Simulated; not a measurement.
# C₂H₆Cl₂Si: single points with varied inputs

How do the results and run time of C₂H₆Cl₂Si respond when the settings are drawn wide?

Method: the settings change from run to run; program: unnamed code, Gaussian basis.

## (1) The geometry

An earlier PBE0-D4 in a triple-zeta def2 set relaxation fixed the geometry.

SMILES `CC[SiH](Cl)Cl`, 11 atoms, charge 0, spin multiplicity 1.

Atoms are counted from 1 here; the program's logs count them from 0.

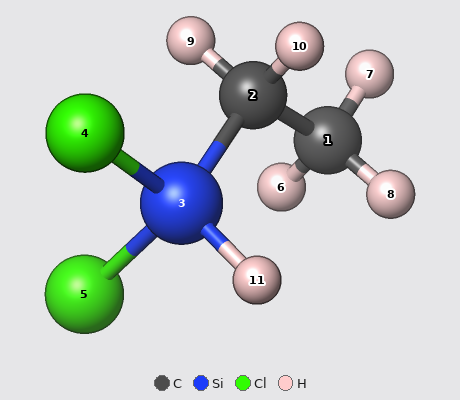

The structure; carbon dark grey, silicon blue, chlorine green, hydrogen pink; atoms are numbered from 1 in the order of the file.

## (2) CCSD/6-31G*

This run has coordinates scaled by 1.25, finite nuclei.

The input, in.yaml:

```yaml
crystal:
  periodic: [false, false, false]
  atoms:
    - {symbol: C, position_ang: [0.877262, 1.424965, 0.744535]}
    - {symbol: C, position_ang: [-0.665754, 0.582760, 0.002878]}
    - {symbol: Si, position_ang: [-0.341841, -1.655639, -0.507576]}
    - {symbol: Cl, position_ang: [-2.495715, -2.650704, -1.473144]}
    - {symbol: Cl, position_ang: [1.530293, -1.892515, -2.243185]}
    - {symbol: H, position_ang: [1.924166, 1.402055, -0.131074]}
    - {symbol: H, position_ang: [0.621683, 2.730195, 1.052353]}
    - {symbol: H, position_ang: [1.285615, 0.805778, 1.892013]}
    - {symbol: H, position_ang: [-1.072643, 1.216957, -1.139547]}
    - {symbol: H, position_ang: [-1.722812, 0.641342, 0.872557]}
    - {symbol: H, position_ang: [0.141495, -2.676569, 0.955814]}
basis:
  gaussian: {orbitals: "6-31G*", nuclear_model: gaussian}
hamiltonian: {xc: {name: HF}}
correlation: {method: ccsd}
```

The run is started by

```
dft run in.yaml --threads 2 --pin off --events-out ev --progress --plain --max-ram 32768MiB --backend cpu
```

The log of the run:

```text
Functional definition: HF
  name "HF"
  cite "Fock, Z. Phys. 61, 126 (1930) doi:10.1007/BF01340294"
  parent pbe
  exchange = exact_x
  correlation = 0
973 factors; integrals over basis functions are off by at most 9.5e-4 eV
mean field evaluation 1: about -35013.0355 eV, gradient 2.6e1 eV
mean field evaluation 2: about -35013.0878 eV, gradient 2.6e1 eV
mean field evaluation 4: about -35016.0706 eV, gradient 2.8e0 eV
mean field evaluation 8: about -35016.1394 eV, gradient 1.1e-1 eV
mean field evaluation 16: about -35015.3028 eV, gradient 1.5e1 eV
mean field -35016.13955040 eV, -1286.8193936855 hartree, gradient 1.9e-6 eV, S^2 0.000000; 0 other end points of the search recorded, 0 dependent functions left out
17 core orbitals not correlated: weight in the atoms' cores, before any rotation towards them, 1.000 or more for the frozen orbitals, at most 0.000 for the correlated occupied ones
reference -35016.13955040 eV, -1286.8193936855 hartree; 16, 16 occupied and 66, 66 virtual orbitals, 973 factors
second order -17.25957212 eV of doubles, -0.00000000 eV of singles
cycle   1  -18.31300247 eV  change    -1.1e0 eV  update   1.4e-1
cycle   2  -19.00572755 eV  change   -6.9e-1 eV  update   4.9e-2
cycle   3  -19.24173867 eV  change   -2.4e-1 eV  update   2.6e-2
cycle   4  -19.25316587 eV  change   -1.1e-2 eV  update   6.4e-3
cycle   5  -19.25559899 eV  change   -2.4e-3 eV  update   3.1e-3
cycle   6  -19.25691747 eV  change   -1.3e-3 eV  update   1.1e-3
cycle   7  -19.25677544 eV  change    1.4e-4 eV  update   4.6e-4
cycle   8  -19.25679124 eV  change   -1.6e-5 eV  update   1.7e-4
cycle   9  -19.25683918 eV  change   -4.8e-5 eV  update   9.7e-5
cycle  10  -19.25680854 eV  change    3.1e-5 eV  update   4.8e-5
cycle  11  -19.25679357 eV  change    1.5e-5 eV  update   2.0e-5
Total energy: -35035.39634397 eV, -1287.5270677963 hartree
```

Wall time 11 s (2 threads, shared host).

T1 0.015.

## (3) revPBE/def2-mTZVPP

This run has charge -1, multiplicity 2, D3(BJ) with three-body dispersion.

The input, in.yaml:

```yaml
crystal:
  periodic: [false, false, false]
  atoms:
    - {symbol: C, position_ang: [0.701810, 1.139972, 0.595628]}
    - {symbol: C, position_ang: [-0.532603, 0.466208, 0.002302]}
    - {symbol: Si, position_ang: [-0.273472, -1.324511, -0.406061]}
    - {symbol: Cl, position_ang: [-1.996572, -2.120563, -1.178515]}
    - {symbol: Cl, position_ang: [1.224235, -1.514012, -1.794548]}
    - {symbol: H, position_ang: [1.539333, 1.121644, -0.104859]}
    - {symbol: H, position_ang: [0.497346, 2.184156, 0.841882]}
    - {symbol: H, position_ang: [1.028492, 0.644622, 1.513610]}
    - {symbol: H, position_ang: [-0.858114, 0.973565, -0.911638]}
    - {symbol: H, position_ang: [-1.378250, 0.513074, 0.698046]}
    - {symbol: H, position_ang: [0.113196, -2.141255, 0.764651]}
basis:
  gaussian: {orbitals: def2-mTZVPP}
total_charge: -1
magnetization: {spin_polarized: true, initial_magnetization: 1}
hamiltonian: {xc: {name: revPBE}, dispersion: d3bjatm}
output: {forces: true}
```

Same command.

The log of the run, cut to the lines that bear on the results:

```text
Functional definition: revPBE
  name "revPBE"
  cite "Zhang & Yang, Phys. Rev. Lett. 80, 890 (1998) doi:10.1103/PhysRevLett.80.890"
  cite "Perdew, Burke & Ernzerhof, Phys. Rev. Lett. 77, 3865 (1996) doi:10.1103/PhysRevLett.77.3865"
[...]
1484 factors; their error is unknown
[...]
mean field -35090.16414076 eV, -1289.5397472055 hartree, gradient 3.0e-6 eV, S^2 0.752231; 7 other end points of the search recorded, 0 dependent functions left out
[...]
reference -35090.16419546 eV, -1289.5397492156 hartree; 34, 33 occupied and 115, 116 virtual orbitals, 1484 factors
Total energy: -35090.89262152 eV, -1289.5665183796 hartree
Atom 0 at     0.701810     1.139972     0.595628 Å, force    -0.007233     0.167149     0.072206 eV/Å
Atom 1 at    -0.532603     0.466208     0.002302 Å, force     0.108594    -0.056709    -0.085851 eV/Å
Atom 2 at    -0.273472    -1.324511    -0.406061 Å, force     2.161111    -0.007111     2.430082 eV/Å
Atom 3 at    -1.996572    -2.120563    -1.178515 Å, force    -3.727889    -1.184119    -1.435981 eV/Å
Atom 4 at     1.224235    -1.514012    -1.794548 Å, force     1.553298     0.089867    -1.245599 eV/Å
Atom 5 at     1.539333     1.121644    -0.104859 Å, force     0.194304    -0.094448    -0.132735 eV/Å
Atom 6 at     0.497346     2.184156     0.841882 Å, force    -0.118108     0.910424     0.127889 eV/Å
Atom 7 at     1.028492     0.644622     1.513610 Å, force     0.056743    -0.249596     0.113884 eV/Å
Atom 8 at    -0.858114     0.973565    -0.911638 Å, force    -0.105198     0.418668    -0.264127 eV/Å
Atom 9 at    -1.378250     0.513074     0.698046 Å, force    -0.237818     0.048150     0.208448 eV/Å
Atom 10 at     0.113196    -2.141255     0.764651 Å, force     0.122196    -0.042276     0.211784 eV/Å
Dipole moment:     0.041002     0.424664     0.005140 e Å
```

Wall time 29 s (2 threads, shared host).

Largest force 4.167 eV/Å, ⟨S²⟩ 0.752.

## (4) RPBE/def2-TZVPD

This run has multiplicity 3, finite nuclei, the search for lower states set to off.

Changes to in.yaml since step 3:

```diff
@@ -15,6 +15,6 @@
 basis:
-  gaussian: {orbitals: def2-mTZVPP}
-total_charge: -1
-magnetization: {spin_polarized: true, initial_magnetization: 1}
-hamiltonian: {xc: {name: revPBE}, dispersion: d3bjatm}
+  gaussian: {orbitals: def2-TZVPD, nuclear_model: gaussian}
+magnetization: {spin_polarized: true, initial_magnetization: 2}
+hamiltonian: {xc: {name: RPBE}}
+scf: {lower_state_search: off}
 output: {forces: true}
```

Same command.

The log of the run, cut to the lines that bear on the results:

```text
Functional definition: RPBE
  name "RPBE"
  cite "Hammer, Hansen & Nørskov, Phys. Rev. B 59, 7413 (1999) doi:10.1103/PhysRevB.59.7413"
  cite "Perdew, Burke & Ernzerhof, Phys. Rev. Lett. 77, 3865 (1996) doi:10.1103/PhysRevLett.77.3865"
[...]
1489 factors; their error is unknown
[...]
mean field -35090.25735829 eV, -1289.5431728865 hartree, gradient 4.9e-6 eV, S^2 2.002193; 0 other end points of the search recorded, 0 dependent functions left out
[...]
reference -35090.25742649 eV, -1289.5431753928 hartree; 34, 32 occupied and 229, 231 virtual orbitals, 1489 factors
Total energy: -35090.25742649 eV, -1289.5431753928 hartree
Atom 0 at     0.701810     1.139972     0.595628 Å, force     0.252263    -0.894215    -0.181288 eV/Å
Atom 1 at    -0.532603     0.466208     0.002302 Å, force     0.161699     2.112254     0.911430 eV/Å
Atom 2 at    -0.273472    -1.324511    -0.406061 Å, force     1.748373    -1.120233     0.184921 eV/Å
Atom 3 at    -1.996572    -2.120563    -1.178515 Å, force    -3.232383    -0.937741    -0.875813 eV/Å
Atom 4 at     1.224235    -1.514012    -1.794548 Å, force     1.258179     0.251763    -0.502848 eV/Å
Atom 5 at     1.539333     1.121644    -0.104859 Å, force     0.176297     0.106156    -0.126617 eV/Å
Atom 6 at     0.497346     2.184156     0.841882 Å, force    -0.371327     0.893284     0.053755 eV/Å
Atom 7 at     1.028492     0.644622     1.513610 Å, force     0.012863    -0.077557     0.213078 eV/Å
Atom 8 at    -0.858114     0.973565    -0.911638 Å, force    -0.039163     0.039291    -0.542658 eV/Å
Atom 9 at    -1.378250     0.513074     0.698046 Å, force    -0.210958    -0.359632     0.220405 eV/Å
Atom 10 at     0.113196    -2.141255     0.764651 Å, force     0.244157    -0.013369     0.645635 eV/Å
Dipole moment:     0.058320     0.396850     0.178732 e Å
Checks for a lower state left out: stability, starts, cluster_reference, orbital_swaps, neighbouring_geometries, increment
```

It took 16 s on 2 threads, shared host.

Largest force 3.478 eV/Å, dipole 2.11 D, ⟨S²⟩ 2.002.

## (5) B2PLYP/x2c-TZVPPall

Changes to in.yaml since step 4:

```diff
@@ -15,6 +15,3 @@
 basis:
-  gaussian: {orbitals: def2-TZVPD, nuclear_model: gaussian}
-magnetization: {spin_polarized: true, initial_magnetization: 2}
-hamiltonian: {xc: {name: RPBE}}
-scf: {lower_state_search: off}
-output: {forces: true}
+  gaussian: {orbitals: x2c-TZVPPall}
+hamiltonian: {xc: {name: B2PLYP}}
```

Launched as before.

The log of the run, cut to the lines that bear on the results:

```text
Functional definition: B2PLYP
  name "B2PLYP"
  cite "Grimme, J. Chem. Phys. 124, 034108 (2006) doi:10.1063/1.2148954"
  cite "Becke, Phys. Rev. A 38, 3098 (1988) doi:10.1103/PhysRevA.38.3098"
  cite "Lee, Yang & Parr, Phys. Rev. B 37, 785 (1988) doi:10.1103/PhysRevB.37.785"
[...]
1585 factors; integrals over basis functions are off by at most 8.9e-4 eV
[...]
mean field -35174.47876718 eV, -1292.6382525760 hartree, gradient 5.0e-6 eV, S^2 0.000000; 0 other end points of the search recorded, 0 dependent functions left out
17 core orbitals not correlated: weight in the atoms' cores, before any rotation towards them, 1.000 or more for the frozen orbitals, at most 0.000 for the correlated occupied ones
reference -35174.47895675 eV, -1292.6382595423 hartree; 16, 16 occupied and 239, 239 virtual orbitals, 1585 factors
second order -28.09891291 eV of doubles, -0.00000000 eV of singles
Total energy: -35182.06566323 eV, -1292.9170658632 hartree
Relativity: scalar
```

It took 19 s on 2 threads, shared host; peak memory 0.78 GiB.

## (6) BLYP/aug-cc-pVTZ

Options: coordinates scaled by 0.96, a point charge of 1.00 e beside it, D3(BJ) with three-body dispersion.

The input, in.yaml:

```yaml
crystal:
  periodic: [false, false, false]
  atoms:
    - {symbol: C, position_ang: [0.673737, 1.094373, 0.571803]}
    - {symbol: C, position_ang: [-0.511299, 0.447560, 0.002210]}
    - {symbol: Si, position_ang: [-0.262534, -1.271531, -0.389818]}
    - {symbol: Cl, position_ang: [-1.916709, -2.035740, -1.131374]}
    - {symbol: Cl, position_ang: [1.175265, -1.453451, -1.722766]}
    - {symbol: H, position_ang: [1.477760, 1.076778, -0.100665]}
    - {symbol: H, position_ang: [0.477452, 2.096789, 0.808207]}
    - {symbol: H, position_ang: [0.987352, 0.618837, 1.453066]}
    - {symbol: H, position_ang: [-0.823790, 0.934623, -0.875172]}
    - {symbol: H, position_ang: [-1.323120, 0.492551, 0.670124]}
    - {symbol: H, position_ang: [0.108668, -2.055605, 0.734065]}
basis:
  gaussian: {orbitals: aug-cc-pVTZ, point_charges: [{charge: 1.00, position_ang: [4.299, -0.149, 0.982]}]}
hamiltonian: {xc: {name: BLYP}, dispersion: d3bjatm}
output: {forces: true}
```

The run is started by

```
dft run in.yaml --threads 2 --pin off --events-out ev --progress --plain --max-ram 32768MiB --backend cuda --devices 0, --max-vram 18GiB
```

The log of the run, cut to the lines that bear on the results:

```text
Functional definition: BLYP
  name "BLYP"
  cite "Becke, Phys. Rev. A 38, 3098 (1988) doi:10.1103/PhysRevA.38.3098"
  cite "Lee, Yang & Parr, Phys. Rev. B 37, 785 (1988) doi:10.1103/PhysRevB.37.785"
[...]
1800 factors; their error is unknown
[...]
mean field -35097.94390032 eV, -1289.8256480959 hartree, gradient 2.3e-5 eV, S^2 0.000000; 0 other end points of the search recorded, 0 dependent functions left out
[...]
reference -35097.94435586 eV, -1289.8256648366 hartree; 33, 33 occupied and 347, 347 virtual orbitals, 1800 factors
Total energy: -35098.63651741 eV, -1289.8511013044 hartree
Atom 0 at     0.673737     1.094373     0.571803 Å, force     0.222178     0.375835     0.243393 eV/Å
Atom 1 at    -0.511299     0.447560     0.002210 Å, force    -0.197676    -0.007903    -0.037297 eV/Å
Atom 2 at    -0.262534    -1.271531    -0.389818 Å, force    -0.684445    -0.447224     0.928158 eV/Å
Atom 3 at    -1.916709    -2.035740    -1.131374 Å, force    -1.986653    -0.956777    -0.866464 eV/Å
Atom 4 at     1.175265    -1.453451    -1.722766 Å, force     2.352667    -0.219063    -1.831387 eV/Å
Atom 5 at     1.477760     1.076778    -0.100665 Å, force     1.478416     0.081912    -1.313977 eV/Å
Atom 6 at     0.477452     2.096789     0.808207 Å, force    -0.150028     1.716438     0.457175 eV/Å
Atom 7 at     0.987352     0.618837     1.453066 Å, force     0.517185    -0.810836     1.696353 eV/Å
Atom 8 at    -0.823790     0.934623    -0.875172 Å, force    -0.541462     0.823071    -1.412586 eV/Å
Atom 9 at    -1.323120     0.492551     0.670124 Å, force    -1.317865     0.124782     1.069799 eV/Å
Atom 10 at     0.108668    -2.055605     0.734065 Å, force     0.485208    -0.667604     1.167390 eV/Å
Dipole moment:    -0.479287     0.243012     0.096557 e Å
```

It took 15 s on 1 × H100 (card shared with other runs) with 2 threads, shared host; peak host memory 0.88 GiB.

Largest force 2.989 eV/Å, dipole 2.62 D.

## (7) r2SCAN50/cc-pVDZ

Options: charge +1, multiplicity 2, density fitting with cc-pVTZ-jkfit, high accuracy.

The input, in.yaml:

```yaml
crystal:
  periodic: [false, false, false]
  atoms:
    - {symbol: C, position_ang: [0.701810, 1.139972, 0.595628]}
    - {symbol: C, position_ang: [-0.532603, 0.466208, 0.002302]}
    - {symbol: Si, position_ang: [-0.273472, -1.324511, -0.406061]}
    - {symbol: Cl, position_ang: [-1.996572, -2.120563, -1.178515]}
    - {symbol: Cl, position_ang: [1.224235, -1.514012, -1.794548]}
    - {symbol: H, position_ang: [1.539333, 1.121644, -0.104859]}
    - {symbol: H, position_ang: [0.497346, 2.184156, 0.841882]}
    - {symbol: H, position_ang: [1.028492, 0.644622, 1.513610]}
    - {symbol: H, position_ang: [-0.858114, 0.973565, -0.911638]}
    - {symbol: H, position_ang: [-1.378250, 0.513074, 0.698046]}
    - {symbol: H, position_ang: [0.113196, -2.141255, 0.764651]}
basis:
  gaussian: {orbitals: cc-pVDZ, fitting: {mean_field: cc-pVTZ-jkfit}}
total_charge: 1
magnetization: {spin_polarized: true, initial_magnetization: 1}
hamiltonian: {xc: {name: r2SCAN50}}
accuracy: high
output: {forces: true}
```

The run is started by

```
dft run in.yaml --threads 2 --pin off --events-out ev --progress --plain --max-ram 32768MiB --backend cpu
```

The log of the run, cut to the lines that bear on the results:

```text
Functional definition: r2SCAN50
  name "r2SCAN50"
  cite "Bursch, Neugebauer, Ehlert & Grimme, J. Chem. Phys. 156, 134105 (2022) doi:10.1063/5.0086040"
  cite "Furness, Kaplan, Ning, Perdew & Sun, J. Phys. Chem. Lett. 11, 8208 (2020) doi:10.1021/acs.jpclett.0c02405"
  cite "Furness, Kaplan, Ning, Perdew & Sun, J. Phys. Chem. Lett. 11, 9248 (2020) doi:10.1021/acs.jpclett.0c03077"
  parent r2scan
[...]
701 factors; integrals over basis functions are off by at most 5.8e-2 eV
[...]
mean field -35083.00113487 eV, -1289.2765115943 hartree, gradient 8.0e-8 eV, S^2 0.763133; 4 other end points of the search recorded, 0 dependent functions left out
[...]
reference -35083.00113590 eV, -1289.2765116320 hartree; 33, 32 occupied and 79, 80 virtual orbitals, 701 factors
Total energy: -35083.00113590 eV, -1289.2765116320 hartree
[...]
Atom 1 at    -0.532603     0.466208     0.002302 Å, force     0.040230     4.461507     1.353238 eV/Å
Atom 2 at    -0.273472    -1.324511    -0.406061 Å, force     0.188975    -3.012569    -1.884611 eV/Å
Atom 3 at    -1.996572    -2.120563    -1.178515 Å, force     0.485019     0.545439     0.380659 eV/Å
Atom 4 at     1.224235    -1.514012    -1.794548 Å, force    -0.476395     0.341646     0.541515 eV/Å
Atom 5 at     1.539333     1.121644    -0.104859 Å, force    -0.049254     0.198680     0.011170 eV/Å
Atom 6 at     0.497346     2.184156     0.841882 Å, force    -0.505438     0.269798    -0.068314 eV/Å
Atom 7 at     1.028492     0.644622     1.513610 Å, force    -0.070521     0.190728     0.067243 eV/Å
Atom 8 at    -0.858114     0.973565    -0.911638 Å, force     0.090427    -0.590958    -0.455109 eV/Å
Atom 9 at    -1.378250     0.513074     0.698046 Å, force    -0.078030    -0.749025     0.072361 eV/Å
Atom 10 at     0.113196    -2.141255     0.764651 Å, force     0.025485     0.242007     0.437796 eV/Å
Dipole moment:     0.017308     0.717785     0.696094 e Å
```

It took 51 s on 2 threads, shared host; peak memory 0.6 GiB.

Largest force 4.662 eV/Å, ⟨S²⟩ 0.763.

## (8) B3LYP/def2-TZVP

Options: atoms shaken by 0.08 Å, a grid of angular degree 11, finite nuclei, D3(BJ) with three-body dispersion.

The input, in.yaml:

```yaml
crystal:
  periodic: [false, false, false]
  atoms:
    - {symbol: C, position_ang: [0.773045, 1.091331, 0.489169]}
    - {symbol: C, position_ang: [-0.642067, 0.403462, 0.109897]}
    - {symbol: Si, position_ang: [-0.423420, -1.343884, -0.548992]}
    - {symbol: Cl, position_ang: [-2.145073, -2.248289, -1.003971]}
    - {symbol: Cl, position_ang: [1.216144, -1.501098, -1.876447]}
    - {symbol: H, position_ang: [1.539093, 1.131455, -0.125739]}
    - {symbol: H, position_ang: [0.625235, 2.260441, 0.995361]}
    - {symbol: H, position_ang: [1.308042, 0.597078, 1.547755]}
    - {symbol: H, position_ang: [-0.724065, 0.974350, -1.053851]}
    - {symbol: H, position_ang: [-1.355183, 0.494642, 0.611284]}
    - {symbol: H, position_ang: [-0.004406, -2.220947, 0.819673]}
basis:
  gaussian: {orbitals: def2-TZVP, final_grid: {core_spheres: 5, valence_spheres: 4, degree: 11}, nuclear_model: gaussian}
hamiltonian: {xc: {name: B3LYP}, dispersion: d3bjatm}
output: {forces: true}
```

The command is unchanged.

The log of the run, cut to the lines that bear on the results:

```text
Functional definition: B3LYP
  name "B3LYP"
  cite "Stephens, Devlin, Chabalowski & Frisch, J. Phys. Chem. 98, 11623 (1994) doi:10.1021/j100096a001"
  cite "Becke, Phys. Rev. A 38, 3098 (1988) doi:10.1103/PhysRevA.38.3098"
  cite "Lee, Yang & Parr, Phys. Rev. B 37, 785 (1988) doi:10.1103/PhysRevB.37.785"
  cite "Vosko, Wilk & Nusair, Can. J. Phys. 58, 1200 (1980) doi:10.1139/p80-159"
[...]
1411 factors; their error is unknown
[...]
mean field -35097.61309847 eV, -1289.8134913521 hartree, gradient 2.0e-5 eV, S^2 0.000000; 0 other end points of the search recorded, 0 dependent functions left out
[...]
reference -35097.61334132 eV, -1289.8135002767 hartree; 33, 33 occupied and 176, 176 virtual orbitals, 1411 factors
Total energy: -35098.14590159 eV, -1289.8330715057 hartree
Atom 0 at     0.773045     1.091331     0.489169 Å, force    -3.683723     1.040509     9.084069 eV/Å
Atom 1 at    -0.642067     0.403462     0.109897 Å, force    13.628597     0.473204   -12.823669 eV/Å
Atom 2 at    -0.423420    -1.343884    -0.548992 Å, force     2.286058    -1.039128     3.515419 eV/Å
Atom 3 at    -2.145073    -2.248289    -1.003971 Å, force    -0.868073    -0.209880    -0.838600 eV/Å
Atom 4 at     1.216144    -1.501098    -1.876447 Å, force    -1.026844     0.215384     0.436258 eV/Å
Atom 5 at     1.539093     1.131455    -0.125739 Å, force     2.898171    -0.043852    -3.729121 eV/Å
Atom 6 at     0.625235     2.260441     0.995361 Å, force     0.080050    -3.081127    -1.811501 eV/Å
Atom 7 at     1.308042     0.597078     1.547755 Å, force    -1.619821     0.860177    -2.892896 eV/Å
Atom 8 at    -0.724065     0.974350    -1.053851 Å, force    -0.714153    -1.262205     3.125519 eV/Å
Atom 9 at    -1.355183     0.494642     0.611284 Å, force   -10.732048     2.032312     7.932865 eV/Å
Atom 10 at    -0.004406    -2.220947     0.819673 Å, force    -0.248214     1.014605    -1.998343 eV/Å
Dipole moment:    -0.097837     0.318462     0.076884 e Å
```

Wall time 10 s (2 threads, shared host); peak memory 0.62 GiB.

Largest force 18.719 eV/Å, dipole 1.64 D.

(Part 1 of 2 ends here.)

Hardware for the timed runs behind this: 2 threads (processor not recorded), plus one NVIDIA H100 GPU for one of the runs. Some GPUs were shared with other jobs. The program was a development build.
